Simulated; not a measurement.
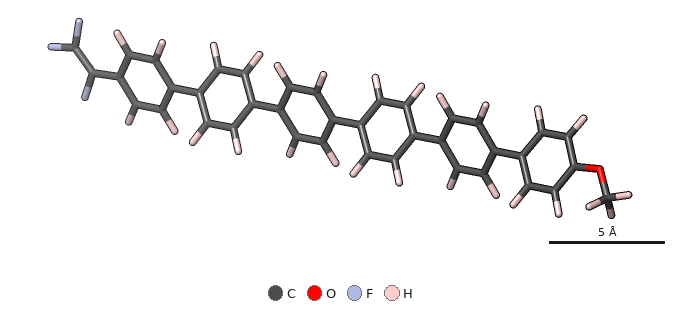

*The structure as given in the input (stick view, seen at a tilt).*

Bond lengths as drawn: C–C 1.36 to 1.48 Å, C–F 1.32 to 1.35 Å, C–H 1.10 to 1.11 Å and C–O 1.36 to 1.41 Å.

# Run report: C$_{39}$H$_{27}$F$_{3}$O, single-point calculation

The run: single-point calculation of C$_{39}$H$_{27}$F$_{3}$O, SMILES COc1ccc(-c2ccc(-c3ccc(-c4ccc(-c5ccc(-c6ccc(C(F)=C(F)F)cc6)cc5)cc4)cc3)cc2)cc1. Method and program: RKS PBE0-D4/def2-SVP.

The geometry comes from this level: PBE-D4/def2-SVP.

## The input
```yaml
crystal:
  periodic: [false, false, false]
  atoms:
    - {symbol: C, position_ang: [14.464430, 0.048455, 0.258172]}
    - {symbol: O, position_ang: [13.615537, 1.138820, -0.044234]}
    - {symbol: C, position_ang: [12.270321, 0.934871, -0.030193]}
    - {symbol: C, position_ang: [11.468049, 2.057170, -0.332950]}
    - {symbol: C, position_ang: [10.078381, 1.947883, -0.340358]}
    - {symbol: C, position_ang: [9.429592, 0.721498, -0.051368]}
    - {symbol: C, position_ang: [7.952701, 0.612075, -0.055977]}
    - {symbol: C, position_ang: [7.302115, -0.576855, -0.460621]}
    - {symbol: C, position_ang: [5.908368, -0.680643, -0.459076]}
    - {symbol: C, position_ang: [5.089844, 0.399238, -0.053666]}
    - {symbol: C, position_ang: [3.612654, 0.288977, -0.048997]}
    - {symbol: C, position_ang: [2.966805, -0.946463, 0.190799]}
    - {symbol: C, position_ang: [1.573138, -1.050305, 0.196723]}
    - {symbol: C, position_ang: [0.750883, 0.076993, -0.033128]}
    - {symbol: C, position_ang: [-0.726217, -0.031116, -0.023680]}
    - {symbol: C, position_ang: [-1.381510, -1.203654, -0.466320]}
    - {symbol: C, position_ang: [-2.775464, -1.303723, -0.459862]}
    - {symbol: C, position_ang: [-3.587527, -0.237132, -0.009004]}
    - {symbol: C, position_ang: [-5.065042, -0.341437, -0.004653]}
    - {symbol: C, position_ang: [-5.882669, 0.794627, -0.207929]}
    - {symbol: C, position_ang: [-7.276540, 0.697149, -0.206523]}
    - {symbol: C, position_ang: [-7.926837, -0.542135, -0.002253]}
    - {symbol: C, position_ang: [-9.403579, -0.645379, -0.005061]}
    - {symbol: C, position_ang: [-10.059979, -1.811069, -0.461491]}
    - {symbol: C, position_ang: [-11.453036, -1.907661, -0.470813]}
    - {symbol: C, position_ang: [-12.259358, -0.834955, -0.019933]}
    - {symbol: C, position_ang: [-13.711612, -0.997989, -0.058233]}
    - {symbol: F, position_ang: [-14.162326, -2.219546, -0.432443]}
    - {symbol: C, position_ang: [-14.679606, -0.085201, 0.211104]}
    - {symbol: F, position_ang: [-14.448086, 1.167902, 0.579339]}
    - {symbol: F, position_ang: [-15.972171, -0.348821, 0.135903]}
    - {symbol: C, position_ang: [-11.609928, 0.335571, 0.445175]}
    - {symbol: C, position_ang: [-10.216871, 0.420419, 0.448383]}
    - {symbol: C, position_ang: [-7.109686, -1.678502, 0.201285]}
    - {symbol: C, position_ang: [-5.715743, -1.580404, 0.200636]}
    - {symbol: C, position_ang: [-2.931916, 0.934329, 0.436226]}
    - {symbol: C, position_ang: [-1.538158, 1.035016, 0.428321]}
    - {symbol: C, position_ang: [1.395662, 1.312652, -0.272332]}
    - {symbol: C, position_ang: [2.789292, 1.415292, -0.281943]}
    - {symbol: C, position_ang: [5.740258, 1.588801, 0.348986]}
    - {symbol: C, position_ang: [7.133975, 1.692527, 0.347684]}
    - {symbol: C, position_ang: [10.248091, -0.388583, 0.245534]}
    - {symbol: C, position_ang: [11.647202, -0.296479, 0.260183]}
    - {symbol: H, position_ang: [14.341819, -0.789183, -0.465712]}
    - {symbol: H, position_ang: [14.289558, -0.342654, 1.286304]}
    - {symbol: H, position_ang: [15.500605, 0.429409, 0.192168]}
    - {symbol: H, position_ang: [11.969483, 3.007079, -0.569662]}
    - {symbol: H, position_ang: [9.475086, 2.829915, -0.604007]}
    - {symbol: H, position_ang: [7.903805, -1.425590, -0.820002]}
    - {symbol: H, position_ang: [5.440175, -1.609844, -0.817924]}
    - {symbol: H, position_ang: [3.571467, -1.838112, 0.415209]}
    - {symbol: H, position_ang: [1.108059, -2.021548, 0.424230]}
    - {symbol: H, position_ang: [-0.784850, -2.039869, -0.861250]}
    - {symbol: H, position_ang: [-3.249227, -2.217029, -0.850555]}
    - {symbol: H, position_ang: [-5.413856, 1.769312, -0.410858]}
    - {symbol: H, position_ang: [-7.877200, 1.597077, -0.407743]}
    - {symbol: H, position_ang: [-9.465143, -2.652352, -0.847948]}
    - {symbol: H, position_ang: [-11.936380, -2.821786, -0.841871]}
    - {symbol: H, position_ang: [-12.197578, 1.182924, 0.820752]}
    - {symbol: H, position_ang: [-9.743043, 1.331346, 0.844054]}
    - {symbol: H, position_ang: [-7.578688, -2.653632, 0.402003]}
    - {symbol: H, position_ang: [-5.115025, -2.480273, 0.401583]}
    - {symbol: H, position_ang: [-3.527633, 1.770657, 0.832305]}
    - {symbol: H, position_ang: [-1.063433, 1.948349, 0.817729]}
    - {symbol: H, position_ang: [0.790101, 2.204448, -0.494337]}
    - {symbol: H, position_ang: [3.253409, 2.386144, -0.512384]}
    - {symbol: H, position_ang: [5.140595, 2.438828, 0.708363]}
    - {symbol: H, position_ang: [7.603647, 2.621502, 0.705340]}
    - {symbol: H, position_ang: [9.780074, -1.351228, 0.502350]}
    - {symbol: H, position_ang: [12.240773, -1.186092, 0.510431]}
basis:
  gaussian: {orbitals: def2-SVP, fitting: {mean_field: def2-universal-jkfit}, initial_orbitals: start.molden}
hamiltonian: {xc: pbe0, dispersion: d4}
scf: {omitted_lower_state_checks: [starts]}
output: {orbitals: {seedname: orbitals}}
```

Machine: 2 CPU threads and a GPU, shared host.

Launched with:
```bash
dft run in.yaml --threads 2 --pin off --events-out ev --progress --plain --max-ram 32768MiB --backend cuda --devices 0, --max-vram 18GiB
```

## Log
```
Functional definition: PBE0
  name "PBE0"
  cite "Adamo & Barone, J. Chem. Phys. 110, 6158 (1999) doi:10.1063/1.478522"
  cite "Perdew, Burke & Ernzerhof, Phys. Rev. Lett. 77, 3865 (1996) doi:10.1103/PhysRevLett.77.3865"
  parent pbe
  parameter a = 0.25
  parameter kappa = 0.804
  parameter beta = 0.06672455060314922
  exchange = (1 - a)*pbe_x(kappa = kappa, mu = beta*pi^2/3) + a*exact_x
  correlation = pbe_c(beta = beta)
these checks for a lower state are left out or cut short: starts
3719 factors; integrals over basis functions are off by at most 2.5e-1 eV
mean field evaluation 1: about -50984.9045 eV, gradient 1.7e1 eV
mean field evaluation 2: about -50985.4836 eV, gradient 5.7e-1 eV
mean field evaluation 4: about -50985.4526 eV, gradient 3.2e-3 eV
mean field -50985.45256415 eV, -1873.6808225516 hartree, gradient 1.3e-5 eV, S^2 0.000000; 0 other end points of the search recorded, 0 dependent functions left out
reference -50985.45264327 eV, -1873.6808254590 hartree; 148, 148 occupied and 589, 589 virtual orbitals, 3719 factors
Total energy: -50987.83743085 eV, -1873.7684647862 hartree
Checks for a lower state left out: starts
```

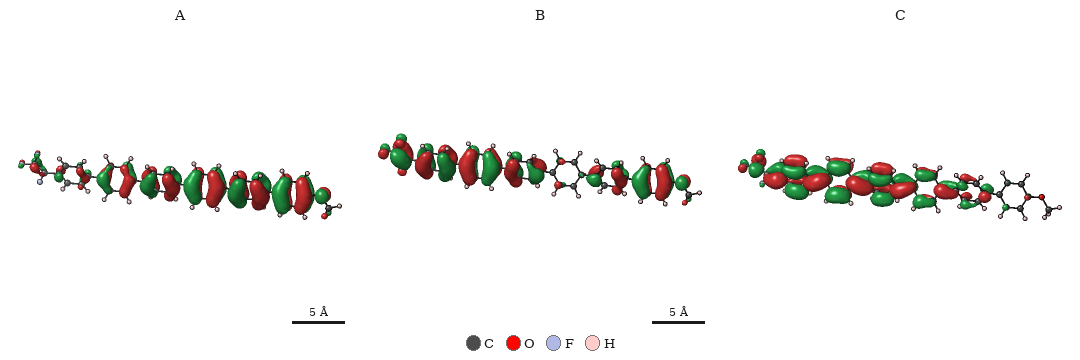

*Three frontier orbitals at ±0.05 Å⁻³ᐟ² (green and red are the two phases).*

B is the HOMO−1 (−6.15 eV). It is spread over the whole molecule. A is the HOMO (−5.82 eV). It is spread over the whole molecule. C is the LUMO (−1.87 eV). It is spread over the whole molecule. The HOMO–LUMO gap is 3.95 eV between the orbital energies.

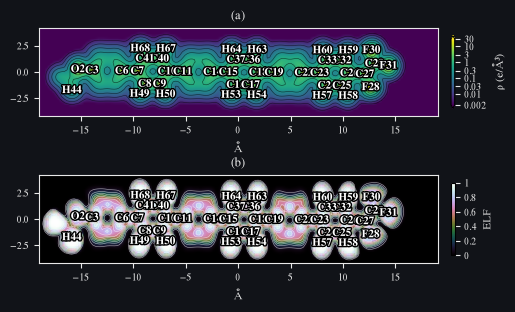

*(a) electron density; (b) electron localisation function on the plane of atoms C8, C7 and C41. Grey discs, where drawn, cover atomic cores.*

C–H (1.10 Å): ρ at the midpoint is about 2 e/Å³; the ELF climbs to about 1 towards the hydrogen, as it does in any bond to H (a covalent bond by its length). C–C (1.41 Å): ρ at the midpoint is about 2 e/Å³; the ELF peaks at about 0.95 between the atoms, which marks a shared electron pair.

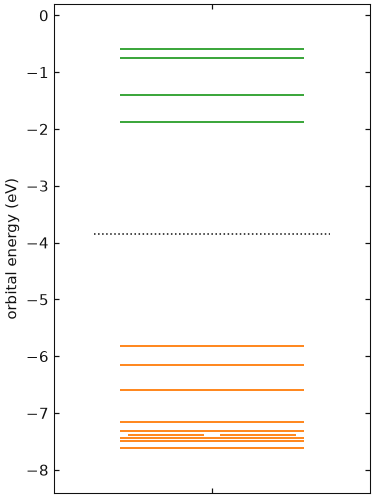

*Orbital energies near the frontier; the dotted line parts filled from empty levels, and levels within 0.02 eV of each other stand side by side.*

Highest filled −5.82 eV, lowest empty −1.87 eV, 3.95 eV apart.

## Key numbers

```json
{"quantity": "outcome", "value": "converged"}
{"quantity": "total energy", "value": "−50987.8374 eV"}
{"quantity": "mean-field energy", "value": "−50985.4526 eV"}
{"quantity": "dispersion energy", "value": "−2.3848 eV"}
{"quantity": "SCF solution under orbital rotations", "value": "stable"}
{"quantity": "HOMO", "value": "−5.82 eV"}
{"quantity": "LUMO", "value": "−1.87 eV"}
{"quantity": "wall time", "value": "11 s (CPU time 7.7 s)"}
{"quantity": "peak memory", "value": "1.1 GiB"}
```
